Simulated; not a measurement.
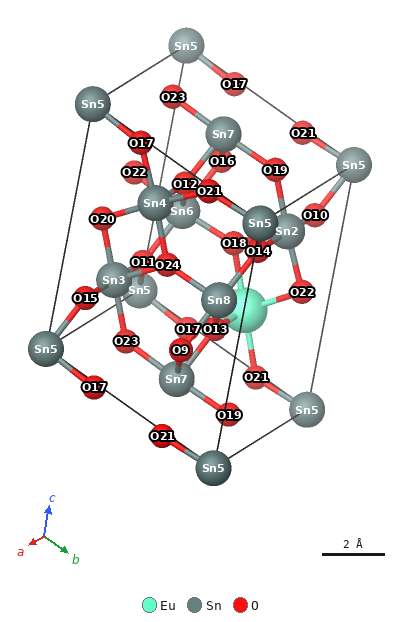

**Figure 1.** The input geometry (ball-and-stick view of the cell of the calculation, seen slightly off an axis; atoms are numbered from 1 in the order of the input). An atom can appear more than once, as a periodic image.

**Single-point calculation of EuSn$_{7}$O$_{16}$ (charge −1) (part 1 of 2)**

System: EuSn$_{7}$O$_{16}$ (defect cell, 24 atoms in the cell, total charge −1).
Method: DFT PBE+U, scalar-relativistic, plane waves, PAW, Ueff = 6 eV on Eu f, spin-polarised.

The structure derives from a Materials Project entry. It belongs to a series of runs on one base structure; here: search for the state of the open shells. Figures and captions count atoms from 1; the log counts them from 0 in places.

Log
```
Eu: projections on atomic orbitals take those of the free atom [Kr 4d10] 4f7 5s2 5p6 5d0 6s2, of charge +0.00 (hamiltonian.pseudopotentials.projection_atoms); the dataset's partial waves leave at most 1.0e-3 of an orbital's norm unspanned inside its sphere
Sn: projections on atomic orbitals take those of the free atom [Kr] 4d10 5s2 5p2, of charge +0.00 (hamiltonian.pseudopotentials.projection_atoms); the dataset's partial waves leave at most 5.0e-6 of an orbital's norm unspanned inside its sphere
O: projections on atomic orbitals take those of the free atom [He] 2s2 2p4, of charge +0.00 (hamiltonian.pseudopotentials.projection_atoms); the dataset's partial waves leave at most 1.9e-8 of an orbital's norm unspanned inside its sphere
Engine: dft, x86_64-unknown-linux-gnu
Pseudopotentials: kind: paw
Pseudopotential: Eu, paw, valence charge 17, recommended cutoff 420 eV (normal), Eu.paw
Pseudopotential: Sn, paw, valence charge 14, recommended cutoff 420 eV (normal), Sn.paw
Pseudopotential: O, paw, valence charge 6, recommended cutoff 420 eV (normal), O.paw
Functional definition: PBE
  parameter kappa = 0.804
  parameter beta = 0.06672455060314922
  exchange = pbe_x(kappa = kappa, mu = beta*pi^2/3)
  correlation = pbe_c(beta = beta)
Crystal: 24 atoms, lattice volume = 301.819 Å³
Basis set: ecut = 420 eV, 5921 PW (Γ), exchange–correlation on 96×96×108 points (8 copies of the dense FFT grid, shifted against one another)
Bands: 133, of which v1, the nominal top of the filled ones, is band 106 counted from 1 (105 counted from 0)
Symmetry: 8 space group operations
Space group: Immm (ITA 71), of the structure as read, at distance tolerance 6.7e-5 Å
Magnetic group: BNS 71.533 (UNI 631), of the structure as read, at distance tolerance 6.7e-5 Å
k-points: 1
Non-local potential: Eu, projectors of the file, l = 0: 3, l = 1: 2, l = 2: 2, l = 3: 3
Non-local potential: Sn, projectors of the file, l = 0: 2, l = 1: 2, l = 2: 2, l = 3: 2
Non-local potential: O, projectors of the file, l = 0: 2, l = 1: 2, l = 2: 1
PAW form: soft (Blöchl's): semilocal exchange-correlation on the pseudo side does not see the compensation charge
PAW one-centre angular grid: Eu, 590 points (default); XC on 64 Gauss nodes
PAW one-centre angular grid: Sn, 590 points (default); XC on 64 Gauss nodes
PAW one-centre angular grid: O, 110 points (default); XC on 64 Gauss nodes
Initial density: superposition of atomic densities (chi_scale 0.1, normalization cell, long waves kept (reshape's long-wave potential 0.33 eV rms))
Starting moments: Σ|m| = 6 μB on 1 of 24 sites
Initial wavefunctions: pseudopotential atomic-orbital guess
Functional: x = pbe(κ = 0.804, μ = 0.2195149727645171), c = pbe(β = 0.06672455060314922)
SCF iter   1: F=—  HF=-60008.997710 eV  |F-HF|=—  |Δ(HF+E_count)|=         —  Δρ=1.12e-1 (↑6.63e-2 ↓1.12e-1)  dr2=9.04e1  dr2_m=5.33e0  M=4.000 μB ∫|m|=4.491 μB  β_m=0.30  ethr=3.10e-3  ⟨swp⟩=5.5  Hψ=995  notcnv=0  defer=14
preconditioner: auto → Resta (q_TF=auto, 2.572 Å⁻¹)  ε∞=3.6  [insulator: Δε(μ)=0.055 eV  Ē_g=19.366 eV  σ=0.020 eV  W_gap=0.95  n_scr=84 (ndim 8)  ℏωp=31.0 eV  f_vac=0.000  D(μ)=9.01/eV (n_scr^D=60)  ε∞_Penn≈3.6]
spin=Collinear: Resta preconditioning applied to the charge; magnetization (m = ρ↑ − ρ↓) channel mixes plain (no charge-response kernel on spin).
SCF iter   2: F=—  HF=-60009.096457 eV  |F-HF|=—  |Δ(HF+E_count)|=   9.87e-2  Δρ=1.55e-1 (↑1.55e-1 ↓4.78e-2)  dr2=4.73e1  dr2_m=2.49e1  M=7.230 μB ∫|m|=7.236 μB  β_m=1.00  ethr=3.10e-3  ⟨swp⟩=5.0  Hψ=638  notcnv=0  defer=39
preconditioner: auto → Kerker (q_TF=auto, 2.572 Å⁻¹)  [metal: Δε(μ)=0.008 eV  Ē_g=17.932 eV  σ=0.020 eV  W_gap=0.23  n_scr=84 (ndim 8)  ℏωp=31.0 eV  f_vac=0.000  D(μ)=54.06/eV (n_scr^D=934)]
spin=Collinear: Kerker preconditioning applied to the charge; magnetization (m = ρ↑ − ρ↓) channel mixes plain (no charge-response kernel on spin).
SCF iter   3: F=—  HF=-60001.023249 eV  |F-HF|=—  |Δ(HF+E_count)|=    8.07e0  Δρ=6.08e-2 (↑6.08e-2 ↓3.74e-2)  dr2=6.82e0  dr2_m=4.90e0  M=6.000 μB ∫|m|=7.144 μB  β_m=1.00  ethr=3.10e-3  ⟨swp⟩=3.5  Hψ=581  notcnv=0  defer=37
SCF iter   4: F=—  HF=-60002.484438 eV  |F-HF|=—  |Δ(HF+E_count)|=    1.46e0  Δρ=1.29e-1 (↑1.29e-1 ↓1.11e-2)  dr2=6.13e1  dr2_m=1.07e1  M=4.000 μB ∫|m|=4.544 μB  β_m=0.30  ethr=3.10e-3  ⟨swp⟩=4.0  Hψ=556  notcnv=0  defer=37
SCF iter   5: F=—  HF=-60000.014416 eV  |F-HF|=—  |Δ(HF+E_count)|=    2.47e0  Δρ=2.19e-2 (↑2.19e-2 ↓1.48e-2)  dr2=7.52e-1  dr2_m=6.89e-1  M=6.000 μB ∫|m|=6.658 μB  β_m=1.00  ethr=3.10e-3  ⟨swp⟩=4.0  Hψ=550  notcnv=0  defer=39
SCF iter   6: F=—  HF=-60000.854488 eV  |F-HF|=—  |Δ(HF+E_count)|=   8.40e-1  Δρ=6.53e-3 (↑6.53e-3 ↓3.89e-3)  dr2=2.51e-1  dr2_m=1.58e-2  M=6.000 μB ∫|m|=6.643 μB  β_m=1.00  ethr=3.55e-4  ⟨swp⟩=3.5  Hψ=423  notcnv=0  defer=37
SCF iter   7: F=—  HF=-60001.941136 eV  |F-HF|=—  |Δ(HF+E_count)|=    1.09e0  Δρ=4.25e-3 (↑4.25e-3 ↓2.34e-3)  dr2=1.45e-1  dr2_m=5.68e-3  M=6.000 μB ∫|m|=6.635 μB  β_m=0.30  ethr=1.19e-4  ⟨swp⟩=3.5  Hψ=541  notcnv=0  defer=37
Mixer restart at iter 7: flushing history
spin-set hold released at iteration 7 (site moments contracting): the magnetisation degrees of freedom join the quasi-Newton model from the next iteration; the mixer history was flushed
SCF iter   8: F=—  HF=-60002.550117 eV  |F-HF|=—  |Δ(HF+E_count)|=   6.09e-1  Δρ=3.58e-3 (↑3.58e-3 ↓1.96e-3)  dr2=4.65e-2  dr2_m=1.19e-2  M=6.000 μB ∫|m|=6.502 μB  β_m=0.52  ethr=6.83e-5  ⟨swp⟩=4.0  Hψ=469  notcnv=0  defer=37
preconditioner: auto → Resta (q_TF=auto, 2.572 Å⁻¹)  ε∞=3.8  [insulator: Δε(μ)=1.191 eV  Ē_g=18.553 eV  σ=0.020 eV  W_gap=1.00  n_scr=84 (ndim 8)  ℏωp=31.0 eV  f_vac=0.024  D(μ)=0.00/eV (n_scr^D=0)  ε∞_Penn≈3.8]
spin=Collinear: Resta preconditioning applied to the charge; magnetization (m = ρ↑ − ρ↓) channel mixes plain (no charge-response kernel on spin).
SCF iter   9: F=—  HF=-60003.178247 eV  |F-HF|=—  |Δ(HF+E_count)|=   6.28e-1  Δρ=2.51e-3 (↑2.14e-3 ↓2.51e-3)  dr2=5.70e-2  dr2_m=5.74e-4  M=6.000 μB ∫|m|=6.448 μB  β_m=0.52  ethr=2.19e-5  ⟨swp⟩=5.0  Hψ=572  notcnv=0  defer=37
SCF iter  10: F=—  HF=-60003.222517 eV  |F-HF|=—  |Δ(HF+E_count)|=   4.43e-2  Δρ=3.08e-3 (↑3.08e-3 ↓7.19e-4)  dr2=2.06e-2  dr2_m=9.01e-3  M=6.000 μB ∫|m|=6.326 μB  β_m=0.72  ethr=2.19e-5  ⟨swp⟩=3.5  Hψ=512  notcnv=0  defer=37
SCF iter  11: F=—  HF=-60003.229666 eV  |F-HF|=—  |Δ(HF+E_count)|=   7.15e-3  Δρ=1.67e-3 (↑1.67e-3 ↓5.27e-4)  dr2=6.79e-3  dr2_m=2.55e-3  M=6.000 μB ∫|m|=6.297 μB  β_m=0.62  ethr=9.71e-6  ⟨swp⟩=3.5  Hψ=502  notcnv=0  defer=37
SCF iter  12: F=—  HF=-60003.229949 eV  |F-HF|=—  |Δ(HF+E_count)|=   2.83e-4  Δρ=7.83e-4 (↑7.83e-4 ↓1.30e-4)  dr2=1.89e-3  dr2_m=5.03e-4  M=6.000 μB ∫|m|=6.288 μB  β_m=0.74  ethr=3.20e-6  ⟨swp⟩=4.0  Hψ=466  notcnv=0  defer=37
SCF iter  13: F=—  HF=-60003.229955 eV  |F-HF|=—  |Δ(HF+E_count)|=   6.35e-6  Δρ=1.06e-4 (↑1.06e-4 ↓6.96e-5)  dr2=3.99e-5  dr2_m=1.33e-5  M=6.000 μB ∫|m|=6.282 μB  β_m=0.87  ethr=8.91e-7  ⟨swp⟩=3.5  Hψ=504  notcnv=0  defer=37
SCF iter  14: F=—  HF=-60003.229991 eV  |F-HF|=—  |Δ(HF+E_count)|=   3.61e-5  Δρ=5.24e-5 (↑5.24e-5 ↓4.56e-5)  dr2=1.87e-5  dr2_m=1.05e-6  M=6.000 μB ∫|m|=6.281 μB  β_m=0.84  ethr=1.88e-8  ⟨swp⟩=5.0  Hψ=500  notcnv=0  defer=36
SCF iter  15: F=—  HF=-60003.229988 eV  |F-HF|=—  |Δ(HF+E_count)|=   2.61e-6  Δρ=2.68e-5 (↑2.68e-5 ↓2.01e-5)  dr2=4.02e-6  dr2_m=2.94e-7  M=6.000 μB ∫|m|=6.281 μB  β_m=0.92  ethr=8.81e-9  ⟨swp⟩=2.0  Hψ=463  notcnv=0  defer=36
SCF iter  16: F=—  HF=-60003.229992 eV  |F-HF|=—  |Δ(HF+E_count)|=   3.52e-6  Δρ=1.72e-5 (↑1.72e-5 ↓8.55e-6)  dr2=1.04e-6  dr2_m=1.93e-7  M=6.000 μB ∫|m|=6.281 μB  β_m=0.96  ethr=1.90e-9  ⟨swp⟩=2.0  Hψ=442  notcnv=0  defer=36
SCF iter  17: F=—  HF=-60003.229995 eV  |F-HF|=—  |Δ(HF+E_count)|=   3.56e-6  Δρ=1.85e-5 (↑1.85e-5 ↓1.45e-5)  dr2=2.18e-6  dr2_m=9.90e-8  M=6.000 μB ∫|m|=6.281 μB  β_m=0.92  ethr=4.89e-10  ⟨swp⟩=3.0  Hψ=558  notcnv=0  defer=36
SCF iter  18: F=—  HF=-60003.229997 eV  |F-HF|=—  |Δ(HF+E_count)|=   1.27e-6  Δρ=3.76e-6 (↑3.63e-6 ↓3.76e-6)  dr2=1.07e-7  dr2_m=8.85e-9  M=6.000 μB ∫|m|=6.281 μB  β_m=0.93  ethr=4.89e-10  ⟨swp⟩=3.0  Hψ=626  notcnv=0  defer=36
SCF iter  19: F=—  HF=-60003.229997 eV  |F-HF|=—  |Δ(HF+E_count)|=   1.06e-7  Δρ=5.10e-6 (↑5.10e-6 ↓2.45e-6)  dr2=1.38e-7  dr2_m=1.03e-8  M=6.000 μB ∫|m|=6.281 μB  β_m=0.85  ethr=4.72e-11  ⟨swp⟩=16.0  Hψ=1664  notcnv=0
SCF iter  20: F=-60003.229997 eV  HF=-60003.229997 eV  |F-HF|=1.63e-8  |Δ(HF+E_count)|=   9.58e-9  Δρ=1.48e-6 (↑1.40e-6 ↓1.48e-6)  dr2=1.92e-8  dr2_m=5.42e-10  M=6.000 μB ∫|m|=6.281 μB  ethr=4.72e-11  ⟨swp⟩=3.5  Hψ=996  notcnv=0
SCF 1 converged in 20 iterations: F = -60003.229997 eV  dr2 = 1.92e-8
  greatest PAW one-centre occupation: 1.000 electrons in one spin orbital (limit 2), on the Eu atom at site 0 (counted from 0), in its partial waves of l = 0
Symmetry: 4 space group operations
Initial density: read from a saved state, or passed on in memory by an earlier SCF of this step, an earlier step, the calling program or the single point that the run made first
Starting moments: Σ|m| = 6 μB on 1 of 24 sites; this step starts from the density that it was given
iter 1 solved again at ethr=4.08e-11 eV; its pass at ethr=4.72e-7 eV (dr2=8.64e-8 eV) is discarded
SCF iter   1: F=—  HF=-60003.229997 eV  |F-HF|=—  |Δ(HF+E_count)|=         —  Δρ=1.49e-6 (↑1.41e-6 ↓1.49e-6)  dr2=1.93e-8  dr2_m=5.43e-10  M=6.000 μB ∫|m|=6.281 μB  ethr=4.08e-11  ⟨swp⟩=1.5  Hψ=2934  notcnv=0
preconditioner: auto → Resta (q_TF=auto, 2.572 Å⁻¹)  ε∞=3.8  [insulator: Δε(μ)=1.188 eV  Ē_g=18.526 eV  σ=0.020 eV  W_gap=1.00  n_scr=84 (ndim 8)  ℏωp=31.0 eV  f_vac=0.039  D(μ)=0.00/eV (n_scr^D=0)  ε∞_Penn≈3.8]
spin=Collinear: Resta preconditioning applied to the charge; magnetization (m = ρ↑ − ρ↓) channel mixes plain (no charge-response kernel on spin).
SCF iter   2: F=—  HF=-60003.328253 eV  |F-HF|=—  |Δ(HF+E_count)|=   9.83e-2  Δρ=1.09e-3 (↑8.41e-4 ↓1.09e-3)  dr2=5.64e-3  dr2_m=1.74e-4  M=6.000 μB ∫|m|=6.233 μB  ethr=4.72e-7  ⟨swp⟩=1.0  Hψ=1470  notcnv=0
SCF iter   3: F=—  HF=-60003.331340 eV  |F-HF|=—  |Δ(HF+E_count)|=   3.09e-3  Δρ=2.41e-4 (↑2.41e-4 ↓1.11e-4)  dr2=2.66e-4  dr2_m=3.11e-5  M=6.000 μB ∫|m|=6.206 μB  ethr=4.72e-7  ⟨swp⟩=1.5  Hψ=780  notcnv=0
SCF iter   4: F=—  HF=-60003.331349 eV  |F-HF|=—  |Δ(HF+E_count)|=   8.78e-6  Δρ=3.71e-5 (↑3.71e-5 ↓3.14e-5)  dr2=1.16e-5  dr2_m=2.79e-7  M=6.000 μB ∫|m|=6.205 μB  ethr=2.25e-7  ⟨swp⟩=1.0  Hψ=763  notcnv=0
SCF iter   5: F=—  HF=-60003.331358 eV  |F-HF|=—  |Δ(HF+E_count)|=   9.67e-6  Δρ=7.10e-6 (↑7.10e-6 ↓5.76e-6)  dr2=3.46e-7  dr2_m=1.08e-8  M=6.000 μB ∫|m|=6.205 μB  ethr=7.00e-9  ⟨swp⟩=1.0  Hψ=750  notcnv=0
SCF iter   6: F=-60003.331358 eV  HF=-60003.331359 eV  |F-HF|=7.41e-9  |Δ(HF+E_count)|=   1.45e-7  Δρ=1.14e-6 (↑1.10e-6 ↓1.14e-6)  dr2=8.52e-9  dr2_m=2.31e-10  M=6.000 μB ∫|m|=6.205 μB  ethr=4.72e-11  ⟨swp⟩=1.5  Hψ=769  notcnv=0
SCF iter   7: F=-60003.331358 eV  HF=-60003.331359 eV  |F-HF|=7.41e-9  |Δ(HF+E_count)|=  5.82e-11  Δρ=1.14e-6 (↑1.10e-6 ↓1.14e-6)  dr2=8.58e-9  dr2_m=2.31e-10  M=6.000 μB ∫|m|=6.205 μB  ethr=4.02e-12  ⟨swp⟩=1.0  Hψ=964  notcnv=0
SCF 2 converged in 7 iterations: F = -60003.331358 eV  dr2 = 8.58e-9
Initial wavefunctions: those read from a saved state, or passed on in memory by an earlier step or the calling program
iter 1 solved again at ethr=4.09e-12 eV; its pass at ethr=3.10e-3 eV (dr2=8.66e-9 eV) is discarded
SCF iter   1: F=—  HF=-60003.331359 eV  |F-HF|=—  |Δ(HF+E_count)|=         —  Δρ=1.14e-6 (↑1.10e-6 ↓1.14e-6)  dr2=8.61e-9  dr2_m=2.31e-10  M=6.000 μB ∫|m|=6.205 μB  β_m=0.30  ethr=4.09e-12  ⟨swp⟩=3.0  Hψ=864  notcnv=0
preconditioner: auto → Resta (q_TF=auto, 2.572 Å⁻¹)  ε∞=3.8  [insulator: Δε(μ)=1.190 eV  Ē_g=18.505 eV  σ=0.020 eV  W_gap=1.00  n_scr=84 (ndim 8)  ℏωp=31.0 eV  f_vac=0.039  D(μ)=0.00/eV (n_scr^D=0)  ε∞_Penn≈3.8]
spin=Collinear: Resta preconditioning applied to the charge; magnetization (m = ρ↑ − ρ↓) channel mixes plain (no charge-response kernel on spin).
SCF iter   2: F=-60003.331359 eV  HF=-60003.331359 eV  |F-HF|=6.77e-10  |Δ(HF+E_count)|=   2.10e-9  Δρ=5.53e-7 (↑5.00e-7 ↓5.53e-7)  dr2=1.35e-9  dr2_m=1.59e-10  M=6.000 μB ∫|m|=6.205 μB  ethr=4.06e-12  ⟨swp⟩=9.5  Hψ=1092  notcnv=0
SCF 3 converged in 2 iterations: F = -60003.331359 eV  dr2 = 1.35e-9
Symmetry: 2 space group operations
iter 1 solved again at ethr=1.86e-11 eV; its pass at ethr=4.72e-7 eV (dr2=3.94e-8 eV) is discarded
SCF iter   1: F=—  HF=-60003.331359 eV  |F-HF|=—  |Δ(HF+E_count)|=         —  Δρ=5.55e-7 (↑4.98e-7 ↓5.55e-7)  dr2=1.34e-9  dr2_m=1.60e-10  M=6.000 μB ∫|m|=6.205 μB  ethr=1.86e-11  ⟨swp⟩=2.0  Hψ=2945  notcnv=0
spin=Collinear: Resta preconditioning applied to the charge; magnetization (m = ρ↑ − ρ↓) channel mixes plain (no charge-response kernel on spin).
SCF iter   2: F=—  HF=-60003.331358 eV  |F-HF|=—  |Δ(HF+E_count)|=   4.78e-7  Δρ=5.07e-6 (↑5.07e-6 ↓3.18e-6)  dr2=1.27e-7  dr2_m=1.23e-8  M=6.000 μB ∫|m|=6.205 μB  ethr=4.72e-7  ⟨swp⟩=1.0  Hψ=706  notcnv=0
SCF iter   3: F=-60003.331358 eV  HF=-60003.331359 eV  |F-HF|=1.37e-8  |Δ(HF+E_count)|=   4.82e-7  Δρ=1.46e-6 (↑1.46e-6 ↓4.69e-7)  dr2=1.16e-8  dr2_m=9.42e-10  M=6.000 μB ∫|m|=6.205 μB  ethr=4.72e-11  ⟨swp⟩=2.0  Hψ=642  notcnv=0
an SCF along what the orbitals of the run's state read of its open shells (or to have them read: on a GPU, or by another smearing), with 6 of the crystal's symmetry operations given up, reached no lower state that the run goes on to. This is no proof of a minimum
SCF converged after 2 iterations
Stability not told: the SCF's own minimisation came to no verdict on its close; the lowest value that the minimisation read is 3.6e-2 (residual 4.4e-4): no lower mode is shown, and none is ruled out
Magnetization: 6.0000 μB (109.0000 up, 103.0000 down)
Absolute magnetization: 6.2057 μB (∫|ρ↑−ρ↓|, with the PAW one-centre terms)
Spin contamination: 0.0269 ħ² per cell (⟨S²⟩ above its minimum at these occupations)
Per-site moments (μB) at R_I (Å): [(5.816151540259415, 0.9005289510386981), (7.850292245931134e-5, 0.8439492030772383), (-0.00016204795559799127, 0.8541770588705783), (7.850292245897664e-5, 0.8439492030772382), (-0.00011437826743409379, 0.8368663551923238), (-0.00011437826743424617, 0.8368663551923238), (0.00015390894619247275, 0.8452187614472408), (0.00015390894619246898, 0.8452187614472406), (-0.027268912795692574, 0.8452187614472406), (-0.0009450599831272302, 0.8519001615449331), (0.00010353848504902927, 0.8680574337245595), (-0.0009450599831270841, 0.8519001615449331), (-0.02726891279569339, 0.8452187614472406), (-0.0009450599831269588, 0.8519001615449333), (0.0001035384850487404, 0.8680574337245599), (-0.0009450599831270178, 0.8519001615449329), (-0.008254575276613593, 0.8368663551923238), (-0.008254575276613605, 0.8368663551923238), (0.0002634628735848257, 0.8541770588705783), (0.0002634628735846068, 0.8541770588705783), (-0.008254575276613574, 0.8368663551923238), (-0.008254575276613623, 0.8368663551923239), (0.0002634628735845407, 0.8541770588705785), (0.00026346287358466886, 0.8541770588705783)]
Free energy (F): -60003.331359 eV
Harris-Foulkes:  -60003.331359 eV  (|F-HF|=6.77e-10)
Internal energy: -60003.331359 eV  (E = F + TS)
E sigma→0 (E₀):  -60003.331359 eV
Fermi energy:    9.847789 eV
```

Cost: a run of the PBE+U single point behind this (24 atoms in its input) took 18 s of wall time on 8 threads of Arm Neoverse V2, with a peak memory of 0.56 GiB. Command: `dft run input.yaml --threads 8 --pin off --max-ram 16384MiB --backend cpu --events-out ev --progress --plain --runs-dir out`. The host was shared with other jobs. The program was a development build.
